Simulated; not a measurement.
**Run report: FeCo, single-point calculation**

FeCo (Pm-3m, 2 atoms in the cell), computed with DFT PBE, scalar-relativistic, plane waves, PAW, PAW set soft_1, spin-polarised.

The structure derives from an entry of the Crystallography Open Database. Figures and captions count atoms from 1; the log counts them from 0 in places.

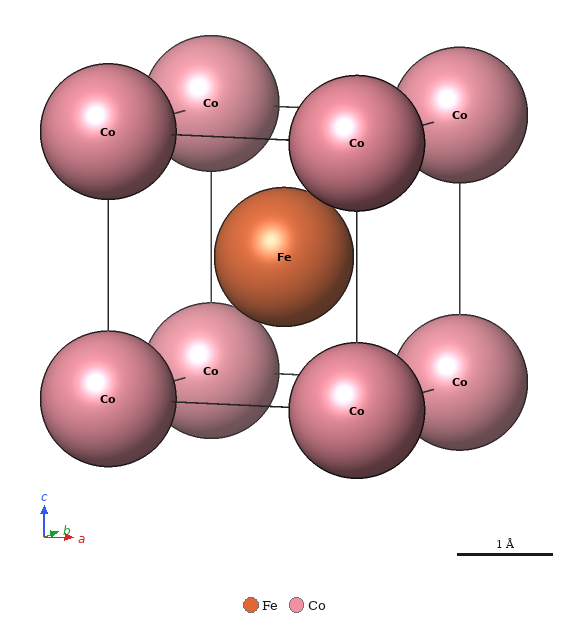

Figure 1. The structure as given in the input (spheres-only view of the cell of the calculation, seen slightly off an axis).

Key numbers:

| quantity | value |
| --- | --- |
| outcome | converged |
| space group (tolerance 0.01 Å) | Pm-3m (221) |
| electrons treated | 33 |
| free energy | −9606.7737 eV |
| Fermi energy | 17.923 eV |
| gap on the k-point mesh | none (metallic) |
| net moment of the cell | 4.73 μB |
| integrated absolute moment | 4.94 μB |
| pressure | −1.08 GPa |
| largest force (length of the vector) | under 0.001 eV/Å |
| hardware | 4 threads of AMD EPYC (Zen 3), 32 GiB of memory available, shared host |
| wall time | 1 s (CPU time 3.1 s) |
| peak memory | 0.36 GiB |

Remarks:

The electronic state found may not be the lowest one.

Input file:
```yaml
crystal:
  lattice:
    - [2.857, 0.0, 0.0]
    - [0.0, 2.857, 0.0]
    - [0.0, 0.0, 2.857]
  atoms:
    - { symbol: Fe, position: [0.5, 0.5, 0.5], spin: 4.0 }
    - { symbol: Co, position: [0.0, 0.0, 0.0], spin: 3.0 }
basis:
  ecutwfc: 520.0
kpoints:
  mp_grid: { grid: [6, 6, 6] }
hamiltonian:
  xc: pbe
  pseudopotentials: { kind: paw, paw: { folder: soft_1 } }
scf:
  occupations: { method: gaussian, width: 0.1 }
  lower_state_search: "off"
output:
  forces: true
  stress: true
  eigenvalues: true
  populations: true
magnetization:
  spin_polarized: true
```

Command:
```bash
dft run input.yaml --threads 4 --pin off --max-ram 8192MiB --backend cpu --events-out ev --progress --plain --runs-dir out
```

The program's output:
```
Engine: dft, x86_64-unknown-linux-gnu
Pseudopotentials: kind: paw
Pseudopotential: Fe, paw, valence charge 16, recommended cutoff 420 eV (normal), [file]
Pseudopotential: Co, paw, valence charge 17, recommended cutoff 420 eV (normal), [file]
Functional definition: PBE
  parameter kappa = 0.804
  parameter beta = 0.06672455060314922
  exchange = pbe_x(kappa = kappa, mu = beta*pi^2/3)
  correlation = pbe_c(beta = beta)
Crystal: 2 atoms, lattice volume = 23.320 Å³
Basis set: ecut = 520 eV, 619 PW (Γ), exchange–correlation on 48×48×48 points (8 copies of the dense FFT grid, shifted against one another)
Bands: 24, of which v1, the nominal top of the filled ones, is band 17 counted from 1 (16 counted from 0)
Symmetry: 48 space group operations
Space group: Pm-3m (ITA 221), of the structure as read, at distance tolerance 2.9e-5 Å
Magnetic group: BNS 221.92 (UNI 1594), of the structure as read, at distance tolerance 2.9e-5 Å
k-points: 20 of 216
Non-local potential: Fe, projectors of the file, l = 0: 3, l = 1: 2, l = 2: 3, l = 3: 1
Non-local potential: Co, projectors of the file, l = 0: 3, l = 1: 2, l = 2: 3, l = 3: 1
PAW form: soft (Blöchl's): semilocal exchange-correlation on the pseudo side does not see the compensation charge
PAW one-centre angular grid: Fe, 590 points (default); XC on 64 Gauss nodes
PAW one-centre angular grid: Co, 590 points (default); XC on 64 Gauss nodes
Initial density: superposition of atomic densities (chi_scale 0.1, normalization cell)
Starting moments: Σ|m| = 7 μB on 2 of 2 sites
Initial wavefunctions: pseudopotential atomic-orbital guess
Functional: x = pbe(κ = 0.804, μ = 0.2195149727645171), c = pbe(β = 0.06672455060314922)
SCF iter   1: F=—  HF=-9606.389424 eV  |F-HF|=—  |Δ(HF+E_count)|=         —  Δρ=1.08e-1 (↑1.00e-1 ↓1.08e-1)  dr2=1.40e0  dr2_m=1.94e0  M=4.861 μB ∫|m|=5.008 μB  β_m=0.30  ethr=3.10e-3  ⟨swp⟩=5.3  Hψ=3706  notcnv=0
Mixer restart at iter 1: flushing history
preconditioner: auto → none  [metal: Δε(μ)=0.173 eV  Ē_g=10.339 eV  σ=0.100 eV  W_gap=0.50  n_scr=6 (ndim 8)  ℏωp=31.7 eV  f_vac=0.000  D(μ)=0.35/eV (n_scr^D=0)  sad-step TF]
spin-set hold released at iteration 1 (the charge has settled, or the pull on large starting moments outlasts its swing): the magnetisation degrees of freedom join the quasi-Newton model from the next iteration; the mixer history was flushed
SCF iter   2: F=—  HF=-9606.589082 eV  |F-HF|=—  |Δ(HF+E_count)|=   2.00e-1  Δρ=6.65e-2 (↑6.65e-2 ↓6.28e-2)  dr2=7.07e-1  dr2_m=6.97e-1  M=4.861 μB ∫|m|=5.028 μB  β_m=0.36  ethr=3.10e-3  ⟨swp⟩=2.3  Hψ=1549  notcnv=0  defer=72
SCF iter   3: F=—  HF=-9607.771033 eV  |F-HF|=—  |Δ(HF+E_count)|=    1.18e0  Δρ=2.56e-1 (↑7.07e-2 ↓2.56e-1)  dr2=1.90e1  dr2_m=2.73e0  M=4.658 μB ∫|m|=4.763 μB  β_m=0.09  ethr=2.14e-3  ⟨swp⟩=3.2  Hψ=1810  notcnv=0  defer=72  recentre
SCF iter   4: F=—  HF=-9606.676971 eV  |F-HF|=—  |Δ(HF+E_count)|=    1.09e0  Δρ=4.05e-2 (↑4.05e-2 ↓3.58e-2)  dr2=5.21e-2  dr2_m=2.95e-1  M=4.860 μB ∫|m|=5.022 μB  β_m=0.18  ethr=2.14e-3  ⟨swp⟩=3.1  Hψ=1944  notcnv=0  defer=76
SCF iter   5: F=—  HF=-9606.759215 eV  |F-HF|=—  |Δ(HF+E_count)|=   8.22e-2  Δρ=1.35e-2 (↑6.03e-3 ↓1.35e-2)  dr2=2.68e-2  dr2_m=1.01e-2  M=4.758 μB ∫|m|=4.948 μB  β_m=0.27  ethr=1.58e-4  ⟨swp⟩=2.4  Hψ=1732  notcnv=0  defer=72
SCF iter   6: F=—  HF=-9606.766814 eV  |F-HF|=—  |Δ(HF+E_count)|=   7.60e-3  Δρ=1.92e-2 (↑2.63e-3 ↓1.92e-2)  dr2=7.72e-2  dr2_m=1.81e-2  M=4.707 μB ∫|m|=4.917 μB  β_m=0.50  ethr=8.13e-5  ⟨swp⟩=2.2  Hψ=1443  notcnv=0  defer=72
SCF iter   7: F=—  HF=-9606.776444 eV  |F-HF|=—  |Δ(HF+E_count)|=   9.63e-3  Δρ=1.93e-2 (↑2.52e-3 ↓1.93e-2)  dr2=1.01e-1  dr2_m=1.55e-2  M=4.715 μB ∫|m|=4.922 μB  β_m=0.75  ethr=8.13e-5  ⟨swp⟩=2.4  Hψ=1270  notcnv=0  defer=72
SCF iter   8: F=—  HF=-9606.773633 eV  |F-HF|=—  |Δ(HF+E_count)|=   2.81e-3  Δρ=1.35e-3 (↑1.35e-3 ↓7.85e-4)  dr2=6.06e-4  dr2_m=8.48e-5  M=4.731 μB ∫|m|=4.936 μB  β_m=0.72  ethr=8.13e-5  ⟨swp⟩=2.1  Hψ=1220  notcnv=0  defer=72
SCF iter   9: F=—  HF=-9606.773651 eV  |F-HF|=—  |Δ(HF+E_count)|=   1.75e-5  Δρ=3.07e-4 (↑2.75e-4 ↓3.07e-4)  dr2=3.16e-5  dr2_m=7.88e-6  M=4.727 μB ∫|m|=4.934 μB  β_m=0.86  ethr=1.84e-6  ⟨swp⟩=2.1  Hψ=1182  notcnv=0  defer=72
SCF iter  10: F=—  HF=-9606.773686 eV  |F-HF|=—  |Δ(HF+E_count)|=   3.50e-5  Δρ=1.55e-4 (↑1.26e-4 ↓1.55e-4)  dr2=1.99e-7  dr2_m=4.19e-6  M=4.725 μB ∫|m|=4.934 μB  β_m=0.93  ethr=9.57e-8  ⟨swp⟩=2.1  Hψ=1238  notcnv=0  defer=72
SCF iter  11: F=—  HF=-9606.773688 eV  |F-HF|=—  |Δ(HF+E_count)|=   2.22e-6  Δρ=2.17e-4 (↑1.05e-4 ↓2.17e-4)  dr2=1.60e-5  dr2_m=1.65e-6  M=4.726 μB ∫|m|=4.935 μB  β_m=0.93  ethr=3.03e-10  ⟨swp⟩=8.8  Hψ=4568  notcnv=0
SCF iter  12: F=—  HF=-9606.773687 eV  |F-HF|=—  |Δ(HF+E_count)|=   1.13e-6  Δρ=2.07e-5 (↑1.72e-5 ↓2.07e-5)  dr2=2.21e-7  dr2_m=1.56e-8  M=4.726 μB ∫|m|=4.935 μB  β_m=0.85  ethr=6.02e-10  ⟨swp⟩=2.1  Hψ=1562  notcnv=0
SCF iter  13: F=—  HF=-9606.773687 eV  |F-HF|=—  |Δ(HF+E_count)|=   1.40e-9  Δρ=1.85e-5 (↑6.07e-6 ↓1.85e-5)  dr2=1.07e-7  dr2_m=1.16e-8  M=4.726 μB ∫|m|=4.935 μB  β_m=0.83  ethr=3.03e-10  ⟨swp⟩=4.9  Hψ=3608  notcnv=0
SCF iter  14: F=-9606.773687 eV  HF=-9606.773687 eV  |F-HF|=8.02e-9  |Δ(HF+E_count)|=   5.75e-9  Δρ=5.31e-6 (↑1.78e-6 ↓5.31e-6)  dr2=8.96e-9  dr2_m=9.86e-10  M=4.726 μB ∫|m|=4.935 μB  ethr=3.03e-10  ⟨swp⟩=3.1  Hψ=2255  notcnv=0
SCF 1 converged in 14 iterations: F = -9606.773687 eV  dr2 = 8.96e-9
  greatest PAW one-centre occupation: 1.001 electrons in one spin orbital (limit 2), on the Co atom at site 1 (counted from 0), in its partial waves of l = 1
```

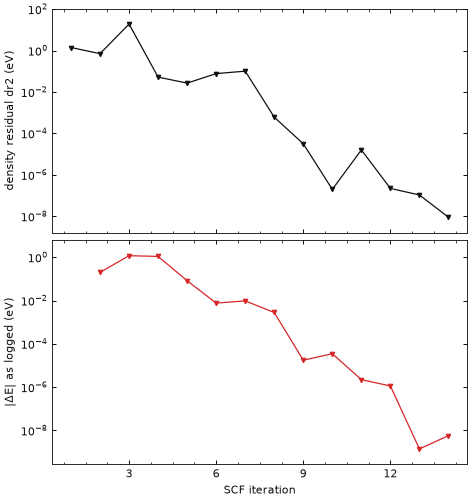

Figure 2. Convergence of the self-consistent field: density residual dr2 and size of the energy change against the SCF iteration. The residual falls unevenly and jumps up by a factor of two or more 3 times on the way down.

```
SCF converged after 14 iterations
Magnetization: 4.7260 μB (18.8630 up, 14.1370 down)
Absolute magnetization: 4.9360 μB (∫|ρ↑−ρ↓|, with the PAW one-centre terms)
Spin contamination: 0.0710 ħ² per cell (⟨S²⟩ above its minimum at these occupations)
Per-site moments (μB) at R_I (Å): [(2.9003504269395473, 1.0206217636775083), (1.8954138514094312, 1.0206217636775083)]
Free energy (F): -9606.773687 eV
Harris-Foulkes:  -9606.773687 eV  (|F-HF|=8.02e-9)
Internal energy: -9606.768275 eV  (E = F + TS)
E sigma→0 (E₀):  -9606.770981 eV
Entropy (-TS):   -0.005411 eV (-2.706 meV/atom)
Fermi energy:    17.922696 eV
--- Per-component energies (eV) ---
  E_band       = -492.799923
  E_kinetic    = 618.326429
  E_local      = -4898.771786  (includes V_loc(G=0)·N_el)
  E_nonlocal   = 724.675796
  E_hartree    = 2100.846138
  E_xc         = -202.050861
  E_vxc        = -259.708117  (∫ρ·V_xc dr)
  E_paw        = -2953.563853  (= ΣΔE_a)
  E_vpaw       = -879.010446  (= ΣTr[D̂ρ^β])
  E_aug_tail   = -0.000989  (compensation charges beyond the density's cutoff)
  E_ewald      = -4996.229151
  E_smearing   = -0.005411  (= −TS)
  E_closure    = 0.000000  (closes the sum)
  Σ components = -9606.773687   (vs F -9606.773687, Δ=0.00e0)
--- Forces (eV/Å), atoms counted from 1 ---
  atom   1  Fe     0.00000000     0.00000000     0.00000000
  atom   2  Co    -0.00000000     0.00000000     0.00000000
  max |Σ_I F_I| component: 7.47e-29 eV/Å
--- Stress (GPa, compression-positive) ---
       -1.076992       0.000000       0.000000
        0.000000      -1.076992       0.000000
        0.000000       0.000000      -1.076992
  P = ⅓ Tr σ = -1.0770 GPa (-10.770 kbar)
--- Band table (eV; the first three rows and the last of 40) ---
  k-point 0 ↑: bands = ["-78.4984", "-71.0738", "-41.7359", "-41.7359", "-41.7359", "-37.0733", "-37.0733", "-37.0733", "8.9256", "12.5762", "12.5762", "14.8501", "14.8501", "14.8501", "15.9143", "15.9143", "17.0216", "17.0216", "17.0216", "26.8627", "26.8627", "26.8627", "32.3998", "32.3998"]
  k-point 1 ↑: bands = ["-78.4976", "-71.0727", "-41.7444", "-41.7346", "-41.7346", "-37.0884", "-37.0730", "-37.0730", "9.4777", "12.7859", "12.7960", "14.8524", "14.8524", "14.9900", "15.6941", "16.0005", "16.6393", "16.6393", "16.8726", "23.8510", "27.8410", "27.8410", "32.5829", "34.0635"]
  k-point 2 ↑: bands = ["-78.4961", "-71.0707", "-41.7615", "-41.7321", "-41.7321", "-37.1184", "-37.0723", "-37.0723", "10.9788", "13.1298", "13.4023", "14.9315", "14.9315", "15.0851", "15.3744", "15.8930", "15.8930", "16.2627", "16.4698", "19.8092", "30.3406", "30.3406", "33.1880", "35.0544"]
  k-point 19 ↓: bands = ["-76.1693", "-67.6683", "-39.5070", "-39.5070", "-39.5070", "-33.8167", "-33.8167", "-33.8167", "15.3993", "15.3993", "15.3993", "15.7857", "15.7857", "15.7857", "18.6837", "18.6837", "19.5397", "19.5397", "26.2737", "26.2737", "26.2737", "26.6230", "26.6230", "26.6230"]
--- Löwdin populations: 2 sites ---
  site symbol       q [e]    m [muB]
     0     Fe     15.7138     2.9617
     1     Co     16.7681     1.8904
  spilling = 0.015699 (of n_electrons = 33.000000)
```

File populations.tsv:
```
# site	symbol	l	j	q_up	q_dn
# orbitals = lowdin
# n_electrons = 33.000000
# spilling = 0.015699
0	Fe	0_3S	-	0.993300	0.993733
0	Fe	0_4S	-	0.498814	0.499935
0	Fe	1_3P	-	2.998631	2.998299
0	Fe	2_3D	-	4.847012	1.884049
1	Co	0_3S	-	0.998944	0.998998
1	Co	0_4S	-	0.492357	0.496875
1	Co	1_3P	-	2.998735	2.997928
1	Co	2_3D	-	4.839224	2.945090
```

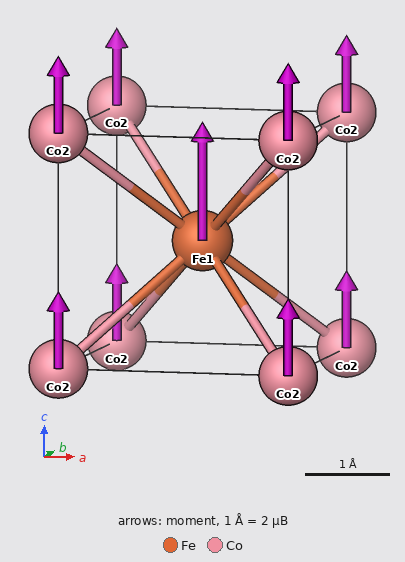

Figure 3. Magnetic moments of the sites as pink arrows (ball-and-stick view of the cell of the calculation, seen slightly off an axis; atoms are numbered from 1 in the order of the input); small moments hardly show. The run is collinear, so the axis drawn is arbitrary. Site moments: Fe1 (2.90 μB); Co2 (1.90 μB). They are counted near the atoms and needn't add up to the moment of the cell.

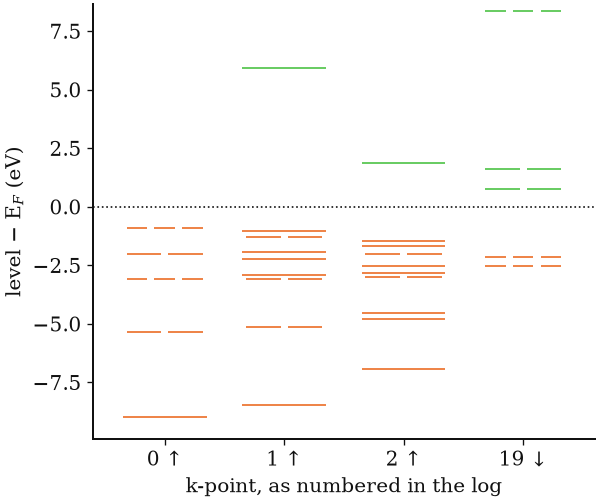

Figure 4. Kohn–Sham levels near the Fermi level (dotted) at the few k-points that the log prints; levels within 0.02 eV of each other stand side by side. The system is metallic on the full mesh.
